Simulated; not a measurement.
## Single-point calculation of AgNO$_{3}$

System: AgNO$_{3}$ (R3c, 10 atoms in the cell).
Method: DFT r2SCAN, scalar-relativistic, plane waves, PAW, no spin polarisation.

The structure derives from an entry of the Crystallography Open Database. Figures and captions count atoms from 1; the log counts them from 0 in places.

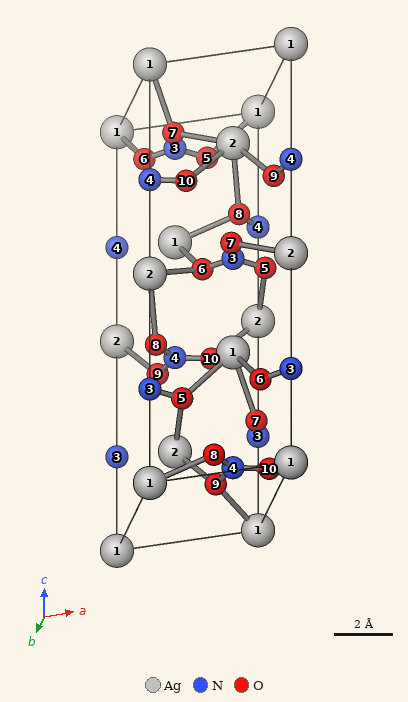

**Figure 1.** The structure (ball-and-stick view of the cell 3 times as large as that of the calculation, set on its symmetry axes, seen at an oblique angle; atoms are numbered from 1 in the order of the input).

Input:
```yaml
crystal:
  lattice:
    - [-2.58, 4.4686910835, 0.0]
    - [-5.16, 0.0, 0.0]
    - [-2.58, 1.4895636945, 5.5266666667]
  atoms:
    - { symbol: Ag, position: [0.0, 0.0, 0.0] }
    - { symbol: Ag, position: [0.5, 0.5, 0.5] }
    - { symbol: "N", position: [0.7755, 0.7755, 0.6735] }
    - { symbol: "N", position: [0.2755, 0.2755, 0.1735] }
    - { symbol: O, position: [0.9782, 0.5044, 0.6624] }
    - { symbol: O, position: [0.855, 0.9782, 0.6624] }
    - { symbol: O, position: [0.5044, 0.855, 0.6624] }
    - { symbol: O, position: [0.0044, 0.4782, 0.1624] }
    - { symbol: O, position: [0.4782, 0.355, 0.1624] }
    - { symbol: O, position: [0.355, 0.0044, 0.1624] }
basis:
  ecutwfc: 500
  fft_grid_basis: typed
kpoints:
  mp_grid: { grid: [6, 6, 6] }
hamiltonian:
  xc: r2scan
scf:
  occupations: { method: gaussian, width: 0.05 }
output:
  forces: true
  stress: true
  eigenvalues: true
  bader: true
  write_density: true
  volumetric_format: npy
  elf: true
```

Command:
```bash
dft run input.yaml --threads 2 --pin off --max-ram 4096MiB --backend cpu --events-out ev --progress --plain --runs-dir out
```

Output:
```
Engine: dft, x86_64-unknown-linux-gnu
Pseudopotentials: kind: paw
Pseudopotential: Ag, paw, valence charge 19, recommended cutoff 500 eV (meta_gga), Ag.paw
Pseudopotential: N, paw, valence charge 5, recommended cutoff 500 eV (meta_gga), N.paw
Pseudopotential: O, paw, valence charge 6, recommended cutoff 500 eV (meta_gga), O.paw
Functional definition: r2SCAN
  parameter k0 = 0.174
  parameter k1 = 0.065
  parameter a1 = 4.9479
  exchange = r2scan_x(k0 = k0, k1 = k1, a1 = a1)
  correlation = r2scan_c
Crystal: 10 atoms, lattice volume = 127.436 Å³
Basis set: ecut = 500 eV, 3261 PW (Γ), exchange–correlation on 160×160×192 points (64 copies of the dense FFT grid, shifted against one another)
Bands: 52, of which v1, the nominal top of the filled ones, is band 42 counted from 1 (41 counted from 0)
Symmetry: 6 space group operations
Space group: R3c (ITA 161), of the structure as read, at distance tolerance 5.0e-5 Å
k-points: 32 of 216 (time reversal used)
Non-local potential: Ag, projectors of the file, l = 0: 3, l = 1: 2, l = 2: 2, l = 3: 1
Non-local potential: N, projectors of the file, l = 0: 2, l = 1: 2, l = 2: 1
Non-local potential: O, projectors of the file, l = 0: 2, l = 1: 2, l = 2: 1
PAW form: soft (Blöchl's): semilocal exchange-correlation on the pseudo side does not see the compensation charge
PAW frozen core: Ag, regenerated for the run's functional (the file was generated under x = pbe(κ = 0.804, μ = 0.2195149727645171), c = pbe(β = 0.06672455060314922))
PAW frozen core: N, regenerated for the run's functional (the file was generated under x = pbe(κ = 0.804, μ = 0.2195149727645171), c = pbe(β = 0.06672455060314922))
PAW frozen core: O, regenerated for the run's functional (the file was generated under x = pbe(κ = 0.804, μ = 0.2195149727645171), c = pbe(β = 0.06672455060314922))
PAW one-centre angular grid: Ag, 590 points (default); XC on 160 Gauss nodes
PAW one-centre angular grid: N, 302 points (default); XC on 160 Gauss nodes
PAW one-centre angular grid: O, 302 points (default); XC on 160 Gauss nodes
Initial density: superposition of atomic densities (neutral atoms: chi_scale 0, normalization atom), corrected by the library's trained network
Initial wavefunctions: pseudopotential atomic-orbital guess
Functional: x = r2scan, c = r2scan; τ floored in thin density (d = 2e-4 eV/Å³)
SCF iter   1: F=—  HF=-19376.170508 eV  |F-HF|=—  |Δ(HF+E_count)|=         —  Δρ=1.01e-2  dr2=8.52e-2  dr2_τ=8.54e-1  ethr=1.77e-3  ⟨swp⟩=6.1  Hψ=6549  notcnv=0  defer=12
preconditioner: auto → Resta (q_TF=auto, 2.545 Å⁻¹)  ε∞=4.4  [insulator: Δε(μ)=2.320 eV  Ē_g=14.701 eV  σ=0.050 eV  W_gap=1.00  n_scr=34 (ndim 8)  ℏωp=27.1 eV  f_vac=0.107  D(μ)=0.00/eV (n_scr^D=0)  ε∞_Penn≈4.4]
SCF iter   2: F=—  HF=-19376.267355 eV  |F-HF|=—  |Δ(HF+E_count)|=   9.68e-2  Δρ=4.53e-3  dr2=7.49e-3  dr2_τ=4.76e-3  ethr=1.01e-4  ⟨swp⟩=2.0  Hψ=3150  notcnv=0  defer=180
SCF iter   3: F=—  HF=-19376.267355 eV  |F-HF|=—  |Δ(HF+E_count)|=   7.23e-7  Δρ=2.22e-3  dr2=2.28e-3  dr2_τ=3.40e-4  ethr=8.91e-6  ⟨swp⟩=1.0  Hψ=1484  notcnv=0  defer=180
SCF iter   4: F=—  HF=-19376.267366 eV  |F-HF|=—  |Δ(HF+E_count)|=   1.09e-5  Δρ=3.98e-4  dr2=1.17e-4  dr2_τ=3.13e-5  ethr=2.71e-6  ⟨swp⟩=2.5  Hψ=2331  notcnv=0  defer=180
SCF iter   5: F=—  HF=-19376.267367 eV  |F-HF|=—  |Δ(HF+E_count)|=   1.62e-6  Δρ=1.02e-4  dr2=9.30e-6  dr2_τ=1.28e-6  ethr=1.39e-7  ⟨swp⟩=2.0  Hψ=2566  notcnv=0  defer=180
SCF iter   6: F=—  HF=-19376.267496 eV  |F-HF|=—  |Δ(HF+E_count)|=   1.29e-4  Δρ=3.74e-5  dr2=1.49e-6  dr2_τ=1.75e-7  ethr=1.11e-8  ⟨swp⟩=3.0  Hψ=2751  notcnv=0  defer=180
SCF iter   7: F=-19376.267496 eV  HF=-19376.267496 eV  |F-HF|=3.18e-8  |Δ(HF+E_count)|=   4.60e-7  Δρ=6.85e-6  dr2=6.39e-8  dr2_τ=4.56e-9  ethr=1.19e-10  ⟨swp⟩=9.9  Hψ=8589  notcnv=0
SCF 1 converged in 7 iterations: F = -19376.267496 eV  dr2 = 6.39e-8
  greatest PAW one-centre occupation: 1.003 electrons in one spin orbital (limit 2), on the Ag atom at site 1 (counted from 0), in its partial waves of l = 1
SCF converged after 7 iterations
Free energy (F): -19376.267496 eV
Harris-Foulkes:  -19376.267496 eV  (|F-HF|=3.18e-8)
Internal energy: -19376.267496 eV  (E = F + TS)
E sigma→0 (E₀):  -19376.267496 eV
Fermi energy:    6.403546 eV
--- Per-component energies (eV) ---
  E_band       = -1065.838138
  E_kinetic    = 2366.696323
  E_local      = -8992.852061  (includes V_loc(G=0)·N_el)
  E_nonlocal   = 549.123673
  E_hartree    = 3678.720132
  E_xc         = -900.353570
  E_vxc        = -1310.611580  (∫ρ·V_xc dr)
  E_paw        = -9068.953686  (= ΣΔE_a)
  E_vpaw       = -1126.093538  (= ΣTr[D̂ρ^β])
  E_aug_tail   = 0.006219  (compensation charges beyond the density's cutoff)
  E_vtau       = 90.448726  (kinetic-family band-sum trace: ∫τ·v_τ [+ j·A + Jᵃ·Aᵃ] dr)
  E_ewald      = -7007.385131
  E_core_change = -1.269396  (= ΣΔE_core)
  E_smearing   = -0.000000  (= −TS)
  E_closure    = 0.000000  (closes the sum)
  Σ components = -19376.267496   (vs F -19376.267496, Δ=0.00e0)
--- Forces (eV/Å), atoms counted from 1 ---
  atom   1  Ag     0.00000000     0.00000000     0.02256855
  atom   2  Ag     0.00000000    -0.00000000     0.02256855
  atom   3  N      0.00000000     0.00000000    -1.21954648
  atom   4  N     -0.00000000     0.00000000    -1.21954648
  atom   5  O     -0.58604284    -0.48397350     0.39896370
  atom   6  O      0.71215477    -0.26554124     0.39896370
  atom   7  O     -0.12611192     0.74951474     0.39896370
  atom   8  O      0.12611192     0.74951474     0.39896370
  atom   9  O      0.58604284    -0.48397350     0.39896370
  atom  10  O     -0.71215477    -0.26554124     0.39896370
  max |Σ_I F_I| component: 1.74e-4 eV/Å
--- Stress (GPa, compression-positive) ---
       -4.518123       0.000000      -0.000000
       -0.000000      -4.518123       0.000000
       -0.000000       0.000000      -0.897959
  P = ⅓ Tr σ = -3.3114 GPa (-33.114 kbar)
--- Band table (eV; the first three rows and the last of 32) ---
  k-point 0: bands = ["-85.8905", "-85.8904", "-48.6087", "-48.6075", "-48.5775", "-48.5775", "-48.5770", "-48.5770", "-22.0130", "-21.9196", "-16.3452", "-16.3452", "-16.2649", "-16.2649", "-6.0447", "-5.7981", "-3.5346", "-2.9280", "-2.9280", "-2.8970", "-2.8970", "-2.7487", "1.7322", "1.7322", "2.1410", "2.1410", "2.3450", "2.3450", "2.9130", "2.9130", "3.7123", "3.7511", "4.0388", "4.0490", "4.0490", "4.2747", "4.2747", "4.4090", "4.7970", "4.7970", "5.1268", "5.1268", "7.4932", "8.3741", "8.5182", "11.8858", "12.9854", "13.8823", "15.2241", "15.2241", "15.2397", "16.7273"]
  k-point 1: bands = ["-85.8905", "-85.8904", "-48.6086", "-48.6076", "-48.5775", "-48.5775", "-48.5770", "-48.5770", "-22.0067", "-21.9259", "-16.3399", "-16.3399", "-16.2703", "-16.2703", "-6.0348", "-5.8230", "-3.4735", "-2.9247", "-2.9247", "-2.8979", "-2.8979", "-2.7937", "1.7408", "1.7408", "2.0507", "2.0507", "2.4505", "2.4505", "2.8999", "2.8999", "3.7030", "3.7291", "4.0530", "4.0530", "4.0800", "4.2463", "4.2463", "4.3915", "4.8222", "4.8222", "5.1067", "5.1067", "7.5076", "8.0347", "9.0084", "11.6749", "13.0514", "13.7592", "15.2600", "15.2600", "15.3123", "16.4511"]
  k-point 2: bands = ["-85.8904", "-85.8904", "-48.6084", "-48.6078", "-48.5774", "-48.5774", "-48.5771", "-48.5771", "-21.9896", "-21.9430", "-16.3253", "-16.3253", "-16.2851", "-16.2851", "-6.0037", "-5.8833", "-3.3139", "-2.9220", "-2.9166", "-2.9166", "-2.9012", "-2.9012", "1.7713", "1.7713", "1.9275", "1.9275", "2.6129", "2.6129", "2.8519", "2.8519", "3.6836", "3.6928", "4.0708", "4.0708", "4.1700", "4.1805", "4.1805", "4.3422", "4.8874", "4.8874", "5.0507", "5.0507", "7.5507", "7.7776", "9.6870", "11.1458", "13.1308", "13.4934", "15.3853", "15.3853", "15.7040", "16.0032"]
  k-point 31: bands = ["-85.8904", "-85.8904", "-48.6081", "-48.6081", "-48.5775", "-48.5775", "-48.5771", "-48.5771", "-21.9520", "-21.9520", "-16.3723", "-16.3723", "-16.3024", "-16.3024", "-5.4695", "-5.4695", "-3.3895", "-3.3895", "-2.9704", "-2.9704", "-2.7098", "-2.7098", "1.4630", "1.4630", "1.8473", "1.8473", "2.2840", "2.2840", "2.7586", "2.7586", "3.2640", "3.2640", "4.0100", "4.0100", "4.1356", "4.1356", "4.3227", "4.3227", "4.6533", "4.6533", "5.3090", "5.3090", "8.5315", "8.5315", "11.1141", "11.1141", "13.1893", "13.1893", "14.5029", "14.5029", "15.6798", "15.6798"]
--- Bader charges: 10 sites ---
  site symbol  charge [e]  shift [e]
     0     Ag      0.7980     0.0008
     1     Ag      0.7980     0.0008
     2      N      0.8473     0.0009
     3      N      0.8473     0.0009
     4      O     -0.5485     0.0000
     5      O     -0.5484     0.0000
     6      O     -0.5485     0.0000
     7      O     -0.5485     0.0000
     8      O     -0.5484     0.0000
     9      O     -0.5485     0.0000
  estimated error of the sums over rays = 4.9e-4 e
```

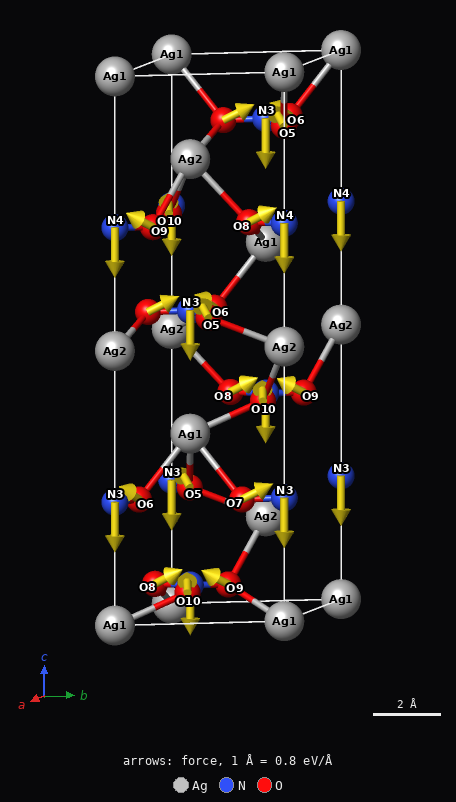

**Figure 2.** Forces on the atoms as yellow arrows (ball-and-stick view of the cell 3 times as large as that of the calculation, set on its symmetry axes, seen slightly off an axis; atoms are numbered from 1 in the order of the input); the smallest are left out. The largest act on N3, N4 (1.22 eV/Å); all 6 O atoms (0.86 eV/Å). The geometry is not a stationary point of this energy.

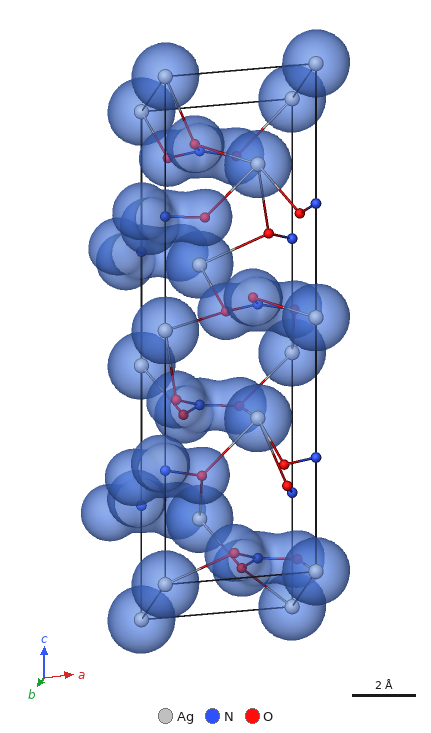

**Figure 3.** Isosurface of the valence electron density at 0.4 e/Å³ (blue), seen at an oblique angle. Sticks mark near contacts. The outline is the cell set on symmetry axes. At this value the density breaks into separate islands; it holds about 85 % of the electrons treated as valence (semicore included). It is pinched off along the Ag–O (2.45 Å) and Ag–O (2.58 Å) contacts. On the grid the lowest density along these lines, outside the cores, is 3.1 e/Å³ (N–O, 1.27 Å), 0.26 e/Å³ (Ag–O, 2.45 Å) and 0.18 e/Å³ (Ag–O, 2.58 Å). Core electrons are frozen (PAW), so the fields are smoothed inside the atomic spheres.

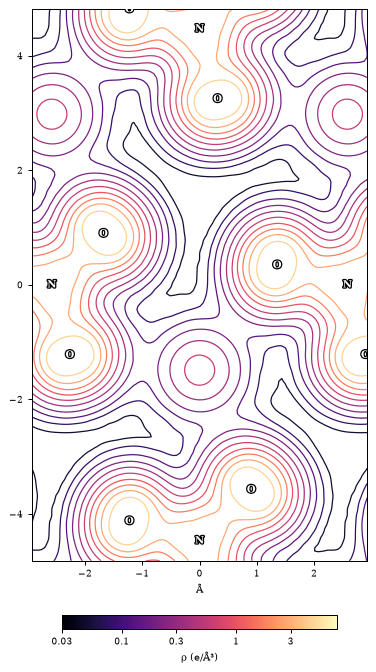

**Figure 4.** Valence pseudo-density on the (001) plane of the conventional cell. The plane passes through N and O nuclei. N–O (1.27 Å): the density is about 3.1 e/Å³ at the midpoint. Away from the nuclei the density in this plane falls to 0.03 e/Å³ at its lowest.

Summary:

| quantity | value |
| --- | --- |
| outcome | converged |
| space group (tolerance 0.01 Å) | R3c (161) |
| electrons treated | 84 |
| free energy | −19376.2675 eV |
| Fermi energy | 6.404 eV |
| gap on the k-point mesh | 2.18 eV |
| pressure | −3.31 GPa |
| largest force (length of the vector) | 1.220 eV/Å |
| hardware | 2 threads of Intel Xeon @ 2.50GHz (Skylake/Cascade Lake), 189 GiB of memory available, shared host |
| wall time | 2.7 min (CPU time 5.3 min) |
| peak memory | 0.76 GiB |
